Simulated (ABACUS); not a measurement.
Run report: Si, single-point calculation at one volume of an equation of state

System: Si (Fd-3m, 2 atoms in the cell).
Method: Kohn-Sham DFT of a periodic cell, revPBE, GBRV ultrasoft 1.5 PBE, no spin polarisation (ABACUS 3.10.1).

The structure derives from a Materials Project entry. It belongs to a series of runs on one base structure; here: volume scaled by 0.94.

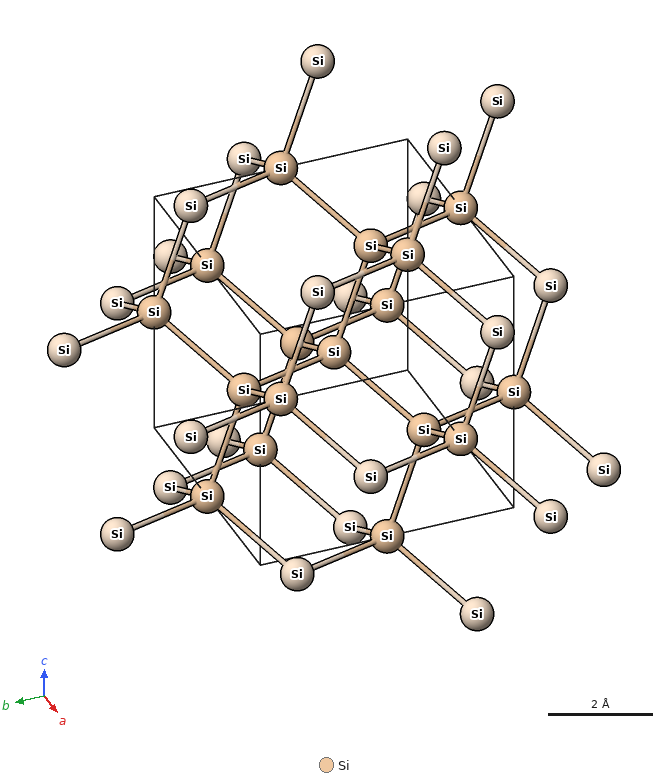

Fig. 1: The structure (ball-and-stick view of the cell 4 times as large as that of the calculation, set on its symmetry axes, seen at an oblique angle; neighbours outside the cell are drawn fainter). Near neighbours in the crystal (not all of them lie inside the picture): Si has 4 Si at 2.31 Å.

### The input
```
INPUT_PARAMETERS
suffix              Si
calculation         scf
basis_type          pw
pseudo_dir          ./
symmetry            1
dft_functional      revpbe
ecutwfc             40
pseudo_rcut         10
nspin               1
nbands              8
ks_solver           dav
smearing_method     fd
smearing_sigma      0.00367493
scf_thr             1e-08
scf_nmax            100
mixing_type         broyden
mixing_beta         0.7
cal_force           1
cal_stress          1
ecutrho             320
kpar                4
```

### File STRU
```
ATOMIC_SPECIES
Si 28.0850 si_pbe_v1.uspp.F.UPF

LATTICE_CONSTANT
1.8897261246

LATTICE_VECTORS
0.0000000000 2.6662876123 2.6662876123
2.6662876123 0.0000000000 2.6662876123
2.6662876123 2.6662876123 0.0000000000

ATOMIC_POSITIONS
Direct

Si
0.0
2
0.5000000000 0.5000000000 0.5000000000 1 1 1
0.7500000000 0.7500000000 0.7500000000 1 1 1
```

### File KPT
```
K_POINTS
0
Gamma
6 6 6 0 0 0
```

Launched with:
```bash
OMP_NUM_THREADS=1 mpirun -np 4 abacus > log
```

### What the program printed
```
ABACUS v3.10.1

               Atomic-orbital Based Ab-initio Computation at UStc

 ------------------------------------------------------------------------------------

 READING GENERAL INFORMATION
                           global_out_dir = OUT.Si/
                           global_in_card = INPUT
                               pseudo_dir = ./
                              orbital_dir =
                                    DSIZE = 4
                                    GSIZE = 1

 READING UNITCELL INFORMATION
                                    ntype = 1
                  lattice constant (Bohr) = 1.88973
              lattice constant (Angstrom) = 1

 READING ATOM TYPE 1
                               atom label = Si
                      L=0, number of zeta = 1
                      L=1, number of zeta = 1
                      L=2, number of zeta = 1
             number of atom for this type = 2

                        TOTAL ATOM NUMBER = 2
DIRECT COORDINATES
    atom                   x                   y                   z     mag                  vx                  vy                  vz
taud_Si1            0.5000000000        0.5000000000        0.5000000000  0.0000        0.0000000000        0.0000000000        0.0000000000
taud_Si2            0.7500000000        0.7500000000        0.7500000000  0.0000        0.0000000000        0.0000000000        0.0000000000

                          Volume (Bohr^3) = 255.828
                             Volume (A^3) = 37.9097

 Lattice vectors: (Cartesian coordinate: in unit of a_0)
                   +0            +2.66629            +2.66629
             +2.66629                  +0            +2.66629
             +2.66629            +2.66629                  +0
 Reciprocal vectors: (Cartesian coordinate: in unit of 2 pi/a_0)
            -0.187527           +0.187527           +0.187527
            +0.187527           -0.187527           +0.187527
            +0.187527           +0.187527           -0.187527
 The esolver type has been set to : ksdft_pw

                PAO radial cut off (Bohr) = 10

 Read in pseudopotential file is si_pbe_v1.uspp.F.UPF
                     pseudopotential type = US
          exchange-correlation functional = PBE
                 nonlocal core correction = 1
                        valence electrons = 4
                                     lmax = 2
                           number of zeta = 2
                     number of projectors = 6
                           L of projector = 0
                           L of projector = 0
                           L of projector = 1
                           L of projector = 1
                           L of projector = 2
                           L of projector = 2
 XC functional updated to : revpbe
          exchange-correlation functional = REVPBE
     initial pseudo atomic orbital number = 8

 SETUP THE ELECTRONS NUMBER
            electron number of element Si = 4
      total electron number of element Si = 8
            AUTOSET number of electrons:  = 8
                           occupied bands = 4
                                   NBANDS = 8
                                   NLOCAL = 18

 SETUP THE PLANE WAVE BASIS
 energy cutoff for charge/potential (unit:Ry) = 160
            fft grid for charge/potential = [ 30, 30, 30 ]
                        fft grid division = [ 1, 1, 1 ]
        big fft grid for charge/potential = [ 45, 45, 45 ]
                                     nbxx = 91125
                                     nrxx = 27000

 SETUP PLANE WAVES FOR CHARGE/POTENTIAL
                    number of plane waves = 8801
                         number of sticks = 559

 PARALLEL PW FOR CHARGE/POTENTIAL
     PROC   COLUMNS(POT)             PW
        1            559           8801
 --------------- sum -------------------
        1            559           8801
                            number of |g| = 140
                                  max |g| = 14.4533
                                  min |g| = 0

 energy cutoff for dense charge/potential (unit:Ry) = 320
      fft grid for dense charge/potential = [ 45, 45, 45 ]
                                     nrxx = 91125

 SETUP PLANE WAVES FOR dense CHARGE/POTENTIAL
                    number of plane waves = 24693
                         number of sticks = 1123

 PARALLEL PW FOR dense CHARGE/POTENTIAL
     PROC   COLUMNS(POT)             PW
        1           1123          24693
 --------------- sum -------------------
        1           1123          24693
                            number of |g| = 277
                                  max |g| = 28.8363
                                  min |g| = 0

----------- Double Check Mixing Parameters Begin ------------
mixing_type: broyden
mixing_beta: 0.7
mixing_gg0: 1
mixing_gg0_min: 0.1
mixing_ndim: 8
----------- Double Check Mixing Parameters End ------------

 LATTICE VECTORS: (CARTESIAN COORDINATE: IN UNIT OF A0)
                   +0            +2.66629            +2.66629
             +2.66629                  +0            +2.66629
             +2.66629            +2.66629                  +0
                       right hand lattice = 1
                                   NORM_A = 3.7707
                                   NORM_B = 3.7707
                                   NORM_C = 3.7707
                           ALPHA (DEGREE) = 60
                           BETA  (DEGREE) = 60
                           GAMMA (DEGREE) = 60

 The lattice vectors have been changed (STRU_SIMPLE.cif)

(for optimal symmetric configuration:)
                             BRAVAIS TYPE = 3
                     BRAVAIS LATTICE NAME = 03. Cubic F (face-centered)
                                    ibrav = 3
                                    IBRAV = 3
                                  BRAVAIS = FACE CENTERED CUBIC
                       LATTICE CONSTANT A = 5.33258
Original cell was already a primitive cell.
                        ROTATION MATRICES = 48
              PURE POINT GROUP OPERATIONS = 24
                   SPACE GROUP OPERATIONS = 48
                                       C2 = 3
                                       C3 = 8
                                       C4 = 0
                                       C6 = 0
                                       S1 = 6
                                       S3 = 0
                                       S4 = 6
                                       S6 = 0
                              POINT GROUP = T_d
               POINT GROUP IN SPACE GROUP = O_h

 SETUP K-POINTS
                                    nspin = 1
                   Input type of k points = Monkhorst-Pack(Gamma)
                                   nkstot = 216
                       right hand lattice = 1
(for reciprocal lattice: )
                             BRAVAIS TYPE = 2
                     BRAVAIS LATTICE NAME = 02. Cubic I (body-centered)
                                    ibrav = 2
                       right hand lattice = 1
(for k-lattice: )
                             BRAVAIS TYPE = 2
                     BRAVAIS LATTICE NAME = 02. Cubic I (body-centered)
                                    ibrav = 2
                       right hand lattice = 1
                        ROTATION MATRICES = 48
                               nkstot_ibz = 16
K-POINTS REDUCTION ACCORDING TO SYMMETRY
     IBZ    DIRECT_X    DIRECT_Y    DIRECT_Z  WEIGHT  ibz2bz
       1  0.00000000  0.00000000  0.00000000  0.0046       0
       2  0.16666667  0.16666667  0.16666667  0.0370       1
       3  0.33333333  0.33333333  0.33333333  0.0370       2
       4  0.50000000  0.50000000  0.50000000  0.0185       3
       5  0.16666667  0.16666667  0.00000000  0.0278       7
       6  0.33333333  0.33333333  0.16666667  0.1111       8
       7  0.50000000  0.50000000  0.33333333  0.1111       9
       8  0.50000000  0.33333333  0.33333333  0.1111      10
       9  0.33333333  0.16666667  0.16666667  0.0556      11
      10  0.33333333  0.33333333  0.00000000  0.0278      14
      11  0.50000000  0.50000000  0.16666667  0.1111      15
      12 -0.33333333  0.33333333  0.33333333  0.0556      16
      13  0.50000000  0.50000000  0.00000000  0.0139      21
      14  0.50000000  0.33333333  0.16666667  0.1111      51
      15  0.50000000  0.33333333 -0.33333333  0.1111      52
      16  0.50000000  0.33333333 -0.16666667  0.0556      58

                               nkstot now = 16
[... K-POINTS DIRECT COORDINATES: 16 rows ...]

           k-point number in this process = 4
       minimum distributed K point number = 4
[... stars of the k points ...]

[... K-POINTS CARTESIAN COORDINATES: 4 rows ...]

[... K-POINTS DIRECT COORDINATES: 4 rows ...]

 SETUP PLANE WAVES FOR WAVE FUNCTIONS
     energy cutoff for wavefunc (unit:Ry) = 40
              fft grid for wave functions = [ 30, 30, 30 ]
                    number of plane waves = 1411
                         number of sticks = 163

 PARALLEL PW FOR WAVE FUNCTIONS
     PROC   COLUMNS(POT)             PW
        1            163           1411
 --------------- sum -------------------
        1            163           1411

 SETUP NONLOCAL PSEUDOPOTENTIALS IN PLANE WAVE BASIS
 Si non-local projectors:
 projector 1 L=0
 projector 2 L=0
 projector 3 L=1
 projector 4 L=1
 projector 5 L=2
 projector 6 L=2
      TOTAL NUMBER OF NONLOCAL PROJECTORS = 36

 Init Non-Local PseudoPotential table :
 Init Non-Local-Pseudopotential done.

                                     npwx = 1104

 Make real space PAO into reciprocal space.
       max mesh points in Pseudopotential = 717
     dq(describe PAO in reciprocal space) = 0.01
                                    max q = 763

 number of pseudo atomic orbitals for Si is 2
WARNING: norm of atomic wavefunction # 2 of atomic type Si is 0.999833, renormalized

 -------------------------------------------
 SELF-CONSISTENT
 -------------------------------------------
                                 init_chg = atomic

 PW ALGORITHM --------------- ION=   1  ELEC=   1--------------------------------

 Notice: Threshold on eigenvalues was too large.
 hsover_error=0.08 > DRHO=0.063854
 Origin diag ethr = 0.01
 New diag ethr = 0.000798174

 Density error is 0.0631403893452
                          Error Threshold = 0.000798174481286
----------------------------------------------------------
     Energy           Rydberg                 eV
----------------------------------------------------------
 E_KohnSham     -19.1982231244       -261.2052259669
 E_Harris       -18.9888033630       -258.3559239382
 E_Fermi        0.4904437461         6.6728294953
----------------------------------------------------------

 PW ALGORITHM --------------- ION=   1  ELEC=   2--------------------------------

 Density error is 0.00521360526813
                          Error Threshold = 0.000789254866815
----------------------------------------------------------
     Energy           Rydberg                 eV
----------------------------------------------------------
 E_KohnSham     -19.1994817305       -261.2223501813
 E_Harris       -19.1337391384       -260.3278763279
 E_Fermi        0.5112869341         6.9564156173
----------------------------------------------------------

 PW ALGORITHM --------------- ION=   1  ELEC=   3--------------------------------

 Density error is 5.06194200645e-05
                          Error Threshold = 6.51700658516e-05
----------------------------------------------------------
     Energy           Rydberg                 eV
----------------------------------------------------------
 E_KohnSham     -19.1999164563       -261.2282649303
 E_Harris       -19.1976342898       -261.1972144621
 E_Fermi        0.5208983265         7.0871853185
----------------------------------------------------------

 PW ALGORITHM --------------- ION=   1  ELEC=   4--------------------------------

 Density error is 1.68325615971e-06
                          Error Threshold = 6.32742750806e-07
----------------------------------------------------------
     Energy           Rydberg                 eV
----------------------------------------------------------
 E_KohnSham     -19.1999788286       -261.2291135485
 E_Harris       -19.1989024655       -261.2144688772
 E_Fermi        0.5216912051         7.0979729854
----------------------------------------------------------

 PW ALGORITHM --------------- ION=   1  ELEC=   5--------------------------------

 Density error is 2.38059985736e-07
                          Error Threshold = 2.10407019964e-08
----------------------------------------------------------
     Energy           Rydberg                 eV
----------------------------------------------------------
 E_KohnSham     -19.1999796728       -261.2291250340
 E_Harris       -19.1999092260       -261.2281665557
 E_Fermi        0.5218819873         7.1005687102
----------------------------------------------------------

 PW ALGORITHM --------------- ION=   1  ELEC=   6--------------------------------

 Density error is 1.81630171178e-09
                          Error Threshold = 2.9757498217e-09
----------------------------------------------------------
     Energy           Rydberg                 eV
----------------------------------------------------------
 E_KohnSham     -19.1999798373       -261.2291272720
 E_KS(sigma->0) -19.1999778988       -261.2291008977
 E_Harris       -19.1999634721       -261.2289046119
 E_band         0.9330897898         12.6953378872
 E_one_elec     5.5317215474         75.2629327938
 E_Hartree      1.0809254380         14.7067450693
 E_xc           -8.7067668387        -118.4616401637
 E_Ewald        -17.1058561070       -232.7371122228
 E_entropy(-TS) -0.0000038770        -0.0000527487
 E_descf        0.0000000000         0.0000000000
 E_exx          0.0000000000         0.0000000000
 E_Fermi        0.5219649255         7.1016971429
----------------------------------------------------------

 charge density convergence is achieved
 final etot is -261.22912727 eV
 EFERMI = 7.1016971429 eV

 STATE ENERGY(eV) AND OCCUPATIONS    NSPIN == 1
 1/4 kpoint (Cartesian) = 0.0000 0.0000 0.0000 (1067 pws)
       1       -5.52794     0.00925926
       2        6.80178     0.00923633
       3        6.80178     0.00923633
       4        6.80178     0.00923633
       5        9.39444    1.12743e-22
       6        9.39444    1.12743e-22
       7        9.39444    1.12743e-22
       8        10.8350    3.46629e-35

 2/4 kpoint (Cartesian) = 0.031254 0.031254 0.031254 (1092 pws)
       1       -5.15001      0.0740741
       2        4.37989      0.0740741
       3        6.32769      0.0740741
       4        6.32769      0.0740741
       5        9.34507    2.42096e-21
       6        10.0727    1.15873e-27
       7        10.0727    1.15873e-27
       8        12.7819    3.40426e-51

 3/4 kpoint (Cartesian) = 0.062509 0.062509 0.062509 (1089 pws)
       1       -4.08320      0.0740741
       2        1.31190      0.0740741
       3        5.75699      0.0740741
       4        5.75699      0.0740741
       5        8.79123    1.56533e-16
       6        10.3328    6.37659e-30
       7        10.3328    6.37659e-30
       8        14.9451    5.53124e-70

 4/4 kpoint (Cartesian) = 0.093763 0.093763 0.093763 (1104 pws)
       1       -3.06309      0.0370370
       2      -0.413761      0.0370370
       3        5.55300      0.0370370
       4        5.55300      0.0370370
       5        8.57069    6.44409e-15
       6        10.1347    1.67449e-28
       7        10.1347    1.67449e-28
       8        14.7049    3.37510e-68

------------------------------------------------------------------------------------------
 TOTAL-FORCE (eV/Angstrom)
------------------------------------------------------------------------------------------
                       Si1         0.0000000000         0.0000000000         0.0000000000
                       Si2         0.0000000000         0.0000000000         0.0000000000
------------------------------------------------------------------------------------------

----------------------------------------------------------------
 TOTAL-STRESS (KBAR)
----------------------------------------------------------------
        85.0031900203         0.0000000000         0.0000000000
         0.0000000000        85.0031900203        -0.0000000000
         0.0000000000        -0.0000000000        85.0031900203
----------------------------------------------------------------
 TOTAL-PRESSURE: 85.003190 KBAR

 --------------------------------------------
 !FINAL_ETOT_IS -261.2291272720161146 eV
 --------------------------------------------
```

### Standard output
```
ABACUS v3.10.1

               Atomic-orbital Based Ab-initio Computation at UStc

 dft_functional readin is: revpbe
 dft_functional in pseudopot file is: PBE
 Please make sure this is what you need
 UNIFORM GRID DIM        : 30 * 30 * 30
 UNIFORM GRID DIM(BIG)   : 45 * 45 * 45
 UNIFORM GRID DIM(DENSE) : 45 * 45 * 45
 ---------------------------------------------------------
 Self-consistent calculations for electrons
 ---------------------------------------------------------
 SPIN    KPOINTS         PROCESSORS  THREADS
 1       16              4           4
 ---------------------------------------------------------
 Use plane wave basis
 ---------------------------------------------------------
 ELEMENT NATOM       XC
 Si      2
 ---------------------------------------------------------
 Initial plane wave basis and FFT box
 ---------------------------------------------------------
 -------------------------------------------
 SELF-CONSISTENT :
 -------------------------------------------
 START CHARGE      : atomic
 ITER       ETOT/eV          EDIFF/eV         DRHO     TIME/s
 DA1     -2.61205226e+02   0.00000000e+00   6.3140e-02   0.59
 DA2     -2.61222350e+02  -1.71242144e-02   5.2136e-03   0.30
 DA3     -2.61228265e+02  -5.91474900e-03   5.0619e-05   0.30
 DA4     -2.61229114e+02  -8.48618205e-04   1.6833e-06   0.33
 DA5     -2.61229125e+02  -1.14855127e-05   2.3806e-07   0.31
 DA6     -2.61229127e+02  -2.23798469e-06   1.8163e-09   0.33
----------------------------------------------------------------
 TOTAL-STRESS (KBAR)
----------------------------------------------------------------
        85.0031900203         0.0000000000         0.0000000000
         0.0000000000        85.0031900203        -0.0000000000
         0.0000000000        -0.0000000000        85.0031900203
----------------------------------------------------------------
 TOTAL-PRESSURE: 85.003190 KBAR
```

### Key numbers

| quantity | value |
| --- | --- |
| outcome | converged |
| space group (tolerance 0.01 Å) | Fd-3m (227) |
| electrons treated | 8 |
| free energy | −261.2291 eV |
| Fermi energy | 7.102 eV |
| gap on the k-point mesh | 0.65 eV |
| pressure | 8.50 GPa |
| largest force (length of the vector) | under 0.001 eV/Å |
| hardware | 4 threads of Intel Xeon (Sapphire Rapids), 16 GiB of memory available, shared host |
| wall time | 6 s (CPU time 24 s) |
| peak memory | 0.56 GiB |

### Notes

The cell is under a pressure of 8.5 GPa at this level, so it is not at its equilibrium volume.
